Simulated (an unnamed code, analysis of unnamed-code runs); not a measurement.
# SiC (F-43m): V_C, q = +1, part 2 of 2

One charge state (+1) of a vacancy in SiC (F-43m), run in a cell of 54 host atoms with 1 C taken out.

unnamed code; plane-wave PAW DFT, PBE; relaxation and single points of a defect supercell at fixed charge in a uniform background.

So far: Starting point; Relaxation, PBE.

### 2. Relaxation, PBE (continued)

Level of this step: plane-wave PAW DFT, PBE; relaxation of all atoms of a defect supercell at fixed charge in a uniform background; PAW set soft_1 (unnamed code).

Step by step:

```tsv
step	energy less that of the first step (eV)	largest force component (eV/Å)
1	0.0000	1.8984
2	-1.3426	1.1257
3	-1.8263	0.2030
4	-1.6676	0.8483
5	-1.8419	0.0652
6	-1.8435	0.0356
7	-1.8436	0.0539
8	-1.8443	0.0123
9	-1.8444	0.0079
```

Relaxation step 4 was tried and not accepted.

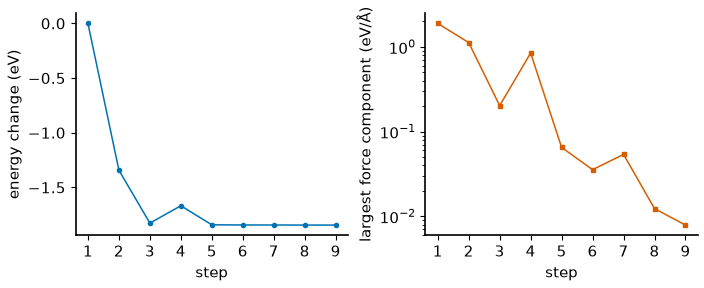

Energy and largest force along the relaxation.

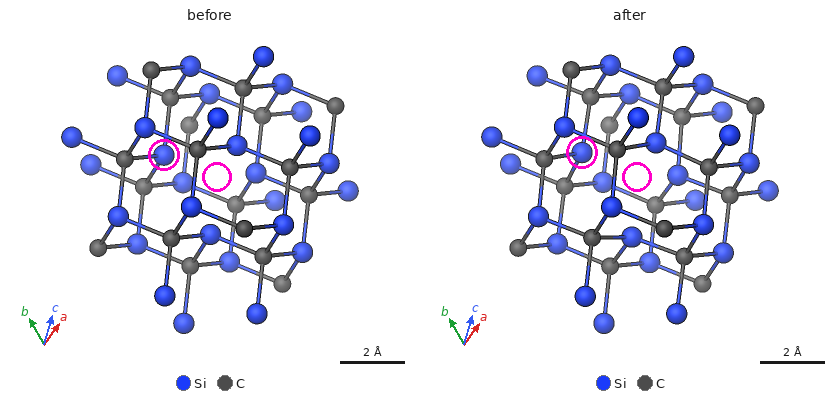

Before and after: the atoms that start within 5 Å of the centre. Si32, which moves most, is ringed if it is among them. A ring with no atom in it marks the empty centre.

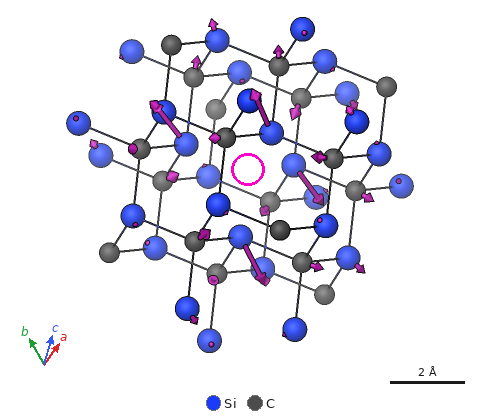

Displacements in the relaxation from the typed sites near the centre, exaggerated, the mean shift taken out; the longest in the cell stands for 0.10 Å. A ring marks the centre wherever it is empty.

The atoms that moved most (Å, from the sites as typed, ahead of the random displacement, the mean shift of all atoms taken out):

```tsv
atom	dx	dy	dz	length
Si32	0.103	-0.013	0.012	0.105
Si28	0.103	0.013	-0.012	0.104
Si27	-0.104	-0.008	-0.007	0.104
Si44	-0.103	0.008	0.007	0.104
C10	-0.011	0.030	0.030	0.044
C45	-0.011	-0.030	-0.030	0.044
C24	0.010	-0.028	0.028	0.041
C31	0.010	0.028	-0.028	0.041
```

The largest force component ends at 0.0079 eV/Å, within the tolerance of 0.01 eV/Å. The energy fell by 1.84 eV, counted from the randomly displaced start.

The atoms nearest to the centre after the run:

```tsv
atom	distance (Å)
Si44	1.962
Si27	1.965
Si28	1.972
Si32	1.977
C45	3.052
C24	3.054
C10	3.056
C31	3.059
C39	3.115
C22	3.118
C43	3.118
```

### 3. Levels and charges at this geometry

The relaxed structure is kept and the sampling changed to a 2×2×2 shifted mesh. This run also reports how far each state near the gap is spread, and the spin density at the nuclei.

The sampling is now a 2×2×2 shifted mesh.

File qp1_M1.point/input.yaml:

```yaml
crystal:
  checkpoint: "../qp1_M1.relax_smeared.run"
  host: checkpoint
total_charge: 1
basis:
  ecutwfc: 420
  xc_grid: 2
hamiltonian:
  xc: pbe
  pseudopotentials: { kind: paw, paw: { folder: soft_1 } }
kpoints:
  mp_grid: { grid: [2, 2, 2], shift: [0.5, 0.5, 0.5] }
magnetization:
  spin_polarized: true
  initial_magnetization: 1
  spin_locking: { lock_magnetization: hard }
scf:
  occupations: { method: fermi_dirac, width: 0.01 }
  max_iter: 100
output:
  forces: true
  eigenvalues: true
  charged_corrections:
    epsilon: 7.06
    static_epsilon: 10.43
    defect_position: [0.416667, 0.416667, 0.416667]
  eigenstates: { localisation: true }
  populations: true
  efg: {}
checkpoint:
  read: "../qp1_M1.relax_smeared.run"
  write: "../qp1_M1.point.run"
  compress: false
  write_wavefunctions: false
  write_every: 100000
```

The run is started by

```console
$ dft run input.yaml --threads 4 --pin off --max-ram 7536MiB --backend cpu --events-out ev --progress --plain --runs-dir out
```

Numbers of over 12 decimals in the logs are rounded to 6 here.

What it wrote:

```text
[...]
crystal.checkpoint: the structure is that of <dir>, a `relax` run, at its step 9: its result, under pbe at a charge of 1 e; 53 atoms read, 0 with a starting moment; crystal.structure_sha256 for this input is
[...]
Crystal: 53 atoms, lattice volume = 566.950 Å³
Basis set: ecut = 420 eV, 11017 PW (Γ), exchange–correlation on 128×128×128 points (8 copies of the dense FFT grid, shifted against one another)
Bands: 159, of which v1, the nominal top of the filled ones, is band 106 counted from 1 (105 counted from 0)
Symmetry: 1 space group operations
[...]
k-points: 4 of 8 (time reversal used)
[...]
Starting moments: Σ|m| = 1 μB on 53 of 53 sites; this step starts from the density that it was given
[...]
iter 1 solved again at ethr=3.81e-4 eV; its pass at ethr=3.10e-3 eV (dr2=8.03e-1 eV) is discarded
[...]
SCF iter  10: F=-23708.797204 eV  HF=-23708.797204 eV  |F-HF|=5.60e-10  |Δ(HF+E_count)|=  9.90e-10  Δρ=2.29e-7 (↑2.29e-7 ↓1.56e-7)  dr2=1.04e-9  dr2_m=8.10e-11  M=1.000 μB ∫|m|=1.028 μB  ethr=2.26e-12  ⟨swp⟩=3.0  Hψ=2780  notcnv=0
SCF 1 converged in 10 iterations: F = -23708.797204 eV  dr2 = 1.04e-9
[...]
SCF converged after 10 iterations
Stability checked in part: among states of this total moment the steps that led to this state did not find it unstable. No probe was made; neither looks for a lower state of another moment (fixed_total_moment; see scf.lower_state_search)
Magnetization: 1.0000 μB (106.0000 up, 105.0000 down)
Absolute magnetization: 1.0287 μB (∫|ρ↑−ρ↓|, with the PAW one-centre terms)
[...]
Per-site moments (μB) at R_I (Å): [(0.000558278, 0.781678), (0.000515629, 0.777886), (0.00651056, 0.779462), [... 50 left out ...]
Free energy (F): -23708.797204 eV
[...]
Internal energy: -23708.794501 eV  (E = F + TS)
E sigma→0 (E₀):  -23708.795852 eV
Entropy (-TS):   -0.002703 eV (-0.051 meV/atom)
Fermi energy:    10.754060 (↑ 10.881669, ↓ 9.783227) eV
[...]
--- Forces (eV/Å), atoms counted from 1 ---
  atom   1  Si    -0.02881606    -0.00432625    -0.00407365
  atom   2  C      0.01147431    -0.01221986    -0.01240206
  [... 7 atoms left out ...]
  atom  10  C     -0.06012304    -0.02197635    -0.02152246
  [... 11 atoms left out ...]
  atom  22  C      0.04797761     0.01116293     0.26056451
  [... 1 atom left out ...]
  atom  24  C      0.07605012     0.07690295    -0.08496646
  [... 2 atoms left out ...]
  atom  27  Si     0.33170411    -0.12205443    -0.12618538
  atom  28  Si    -0.41928379     0.10821476    -0.06207195
  [... 2 atoms left out ...]
  atom  31  C      0.07655547    -0.08466559     0.07610299
  atom  32  Si    -0.42007234    -0.05956092     0.11053854
  [... 6 atoms left out ...]
  atom  39  C      0.03802253    -0.23662927    -0.01172151
  [... 4 atoms left out ...]
  atom  44  Si     0.42766684     0.07158658     0.07437712
  atom  45  C     -0.04654294     0.05377732     0.05398687
  [... 8 atoms left out ...]
  max |Σ_I F_I| component: 2.42e-6 eV/Å
--- PAW observables at the nuclei: V_zz in 10²¹ V/m², potentials from the cell's mean, atoms counted from 1 ---
  [... 18 lines on atoms farther from the defect left out ...]
  atom  10  C  V_zz =    +1.020897   η = 0.4133   by run symmetry: allowed
            electrostatic potential = -417.894440 V   contact ρ = 867.982229 e/Å³   contact ρ_s (e/Å³): all electrons +0.028735, valence +0.031308
  [... 22 lines on atoms farther from the defect left out ...]
  atom  22  C  V_zz =    +0.586838   η = 0.5018   by run symmetry: allowed
[...]
atom  24  C  V_zz =    +0.935561   η = 0.3955   by run symmetry: allowed
[...]
atom  27  Si V_zz =    +5.746908   η = 0.2697   by run symmetry: allowed
[...]
atom  28  Si V_zz =    +5.468398   η = 0.2489   by run symmetry: allowed
[...]
atom  31  C  V_zz =    +0.935573   η = 0.3957   by run symmetry: allowed
[...]
atom  32  Si V_zz =    +5.470289   η = 0.2491   by run symmetry: allowed
[...]
atom  39  C  V_zz =    +0.636996   η = 0.3831   by run symmetry: allowed
[...]
atom  44  Si V_zz =    +5.753667   η = 0.2863   by run symmetry: allowed
[...]
atom  45  C  V_zz =    +1.013538   η = 0.4176   by run symmetry: allowed
[...]
--- Charged-cell corrections in eV (Makov–Payne, q = +1.000 e, ε = 7.060 of the electrons, 10.430 with the ions) ---
[...]
E_corr1          = +0.355884  (monopole, q²α_M/2εL)
  F Makov-Payne    = n/a  (the rows are of the electrons' constant alone; dft place-levels tells what screens the charge)
[...]
--- Band table (eV; the first three rows and the last of 8) ---
[...]
[... further k-points left out ...]
--- Löwdin populations: 53 sites ---
  site symbol       q [e]    m [muB]
     0     Si      2.9906     0.0015
     1      C      4.9130     0.0015
  [... 7 atoms left out ...]
     9      C      4.8744     0.0054
  [... 11 atoms left out ...]
    21      C      4.8913     0.0200
  [... 1 atom left out ...]
    23      C      4.8764     0.0049
  [... 2 atoms left out ...]
    26     Si      3.2087     0.1243
    27     Si      3.2213     0.1863
  [... 2 atoms left out ...]
    30      C      4.8764     0.0049
    31     Si      3.2213     0.1862
  [... 6 atoms left out ...]
    38      C      4.8911     0.0107
  [... 4 atoms left out ...]
    43     Si      3.2133     0.1592
    44      C      4.8756     0.0086
  [... 8 atoms left out ...]
  spilling = 0.009539 (of n_electrons = 211.000000)
```

The job ended after 54 s (4 threads of Arm Neoverse V2, shared host; peak memory 2.1 GiB; 3.4 min of CPU time).

In the SCF lines HF is the Harris–Foulkes energy and dr2 the Hartree energy of the density residual, in eV; the loop may stop once dr2 is under the threshold and the program's other checks hold. Hψ counts applications of the Hamiltonian.

Under PBE at a 2×2×2 shifted mesh the largest force component on this structure is 0.43 eV/Å, so it isn't at rest in these settings.

From eigenstates.tsv, first k-point; energies on the run's zero. The participation number counts the atoms that a state is spread over, of 53; bands count from 0.

```tsv
spin	band	energy (eV)	occupation	participation	largest share on	share
down	99	8.307	1.00	37.0	C24	0.05
down	100	8.365	1.00	36.6	C53	0.05
down	101	8.433	1.00	36.8	C10	0.04
down	102	8.469	1.00	36.8	C18	0.05
down	103	8.914	1.00	32.4	C41	0.05
down	104	8.923	1.00	33.4	C6	0.05
down	105	11.179	0.00	10.6	Si27	0.25
down	106	11.505	0.00	24.3	Si44	0.15
down	107	11.613	0.00	39.3	Si28	0.07
down	108	11.789	0.00	47.6	Si27	0.05
down	109	11.865	0.00	24.6	Si44	0.14
up	100	8.352	1.00	34.9	C53	0.05
up	101	8.422	1.00	36.5	C49	0.04
up	102	8.458	1.00	36.6	C18	0.05
up	103	8.905	1.00	32.1	C41	0.05
up	104	8.912	1.00	33.0	C6	0.05
up	105	10.868	0.80	10.7	Si27	0.24
up	106	11.355	0.00	14.1	Si44	0.21
up	107	11.513	0.00	23.8	Si28	0.11
up	108	11.700	0.00	41.8	Si44	0.07
up	109	11.758	0.00	45.6	Si27	0.06
up	110	11.867	0.00	25.4	Si28	0.11
```

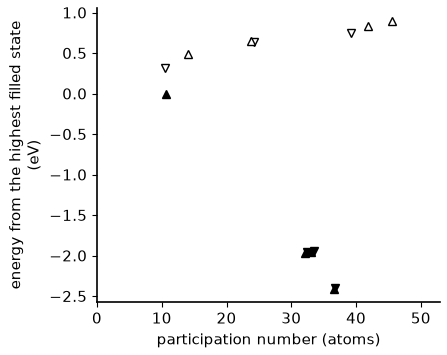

States next to the filling edge at the first k-point: energy against spread. Filled marks are occupied, open marks empty; triangles up and down are the spins.

Valence electrons by atom (Löwdin), nearest atoms first, with the excess over far atoms of the same element, which can also hold differences between inequivalent host sites (the log counts sites from 0):

```tsv
atom	distance from the centre (Å)	electrons	excess
Si44	1.96	3.213	0.223
Si27	1.97	3.209	0.218
Si28	1.97	3.221	0.231
Si32	1.98	3.221	0.231
C45	3.05	4.876	-0.036
C24	3.05	4.876	-0.035
C10	3.06	4.874	-0.037
C31	3.06	4.876	-0.035
```

The atoms' spheres hold 0.29 of the 1 μB, none over 0.04 μB.

Contact couplings A = (2/3) μ0 ge μB gN μN ρs / (2S h), for each element's most abundant magnetic isotope:

```tsv
atom	isotope	distance from the centre (Å)	contact spin density (e/Å³)	A (MHz)
Si28	29Si	1.97	1.20	-157.6
Si32	29Si	1.98	1.20	-157.6
Si44	29Si	1.96	1.05	-138.1
Si27	29Si	1.97	0.855	-112.5
Si7	29Si	4.77	0.328	-43.1
Si3	29Si	4.77	0.328	-43.1
Si19	29Si	4.78	0.288	-37.9
Si21	29Si	4.77	0.233	-30.6
Si25	29Si	4.77	0.233	-30.6
C43	13C	3.12	0.143	23.8
```

From the caveats of place-levels on the PBE run of this state at a 2×2×2 shifted mesh, each cut to its opening words:

- charge +1 (1 μB): how wide its charge is, is not read beside other atoms or cores, and a band state would take no correction
- charge +1 (1 μB): its alignment with the host at atomic sites is doubtful: the mean over the far sites moves by -0.1304 eV from their farther parts to their nearer, more than [...]
- charge +1 (1 μB): the host's ions (past the first shell or, of a walk that freed a part, those that it held) aren't shown at rest: they stand up to 0.044 Å off their sites, 0.62 [...]
- charge +1 (1 μB): its moments are held at its close (magnetization.spin_locking), by a field of 0.121 eV a Bohr magneton, and its energy and levels are of the state that this [...]

### 4. Summary of results

```yaml
charge: +1
total_moment: 1.00 μB, locked in the input
energy_gained_in_the_first_finished_relaxation_of_this_state_as_set_up: 1.84 eV, from the randomly displaced start
largest_displacement_from_the_ideal_sites: 0.10 Å
atoms_nearest_to_the_centre: Si 1.96, Si 1.97, Si 1.97, Si 1.98, C 3.05, C 3.05, C 3.06, C 3.06 Å
correction_by_place_levels_image_charge_and_alignment_pbe: 0.02 eV
states_at_the_filling_edge: filled in part
```

**Reading.** At charge +1 the cell relaxes by 1.84 eV from its start (a figure that depends in part on that start) in its first finished relaxation; after the last one (PBE) atoms stand up to 0.10 Å from the ideal sites. place-levels (PBE) holds charge +1 at 1 μB, and puts (+2/+1) at 1.04 eV and (+1/0) at 1.56 eV above the valence top, with a gap of 1.37 eV. The energy fell by 1.844 eV from the randomly displaced start; against the sites as typed, Si32 ends farthest off, by 0.10 Å, once the mean shift is taken out. Against a neutral run at the same places, place-levels reads the difference in charge as wide (1.84 Å where it is widest against the cell, wide from 1.31 Å); the carrier so read can be that of either run. Under PBE at a 2×2×2 shifted mesh, some levels at the filling edge are filled in part, under a smearing of 0.01 eV. Keep in mind: PBE makes the gap too small and tends to spread out bound carriers; force components of up to 0.43 eV/Å remain in a run at the final settings.

[Logs are printed without paths, hosts, clocks, repeated set-up lines and the standing remarks that a program may print on its own settings, such as how far it seeks lower states.]

[Hosts, paths, dates, database ids (printed as entryN), source tags and the programs' standing remarks are cut or masked in the printed files.]

[A defect's name tells the site on which it was built; relaxed atoms can leave that site.]

[For some hosts the program warned that the k-mesh of the response run may be too coarse for force constants and the static dielectric constant; such warnings are not shown here.]
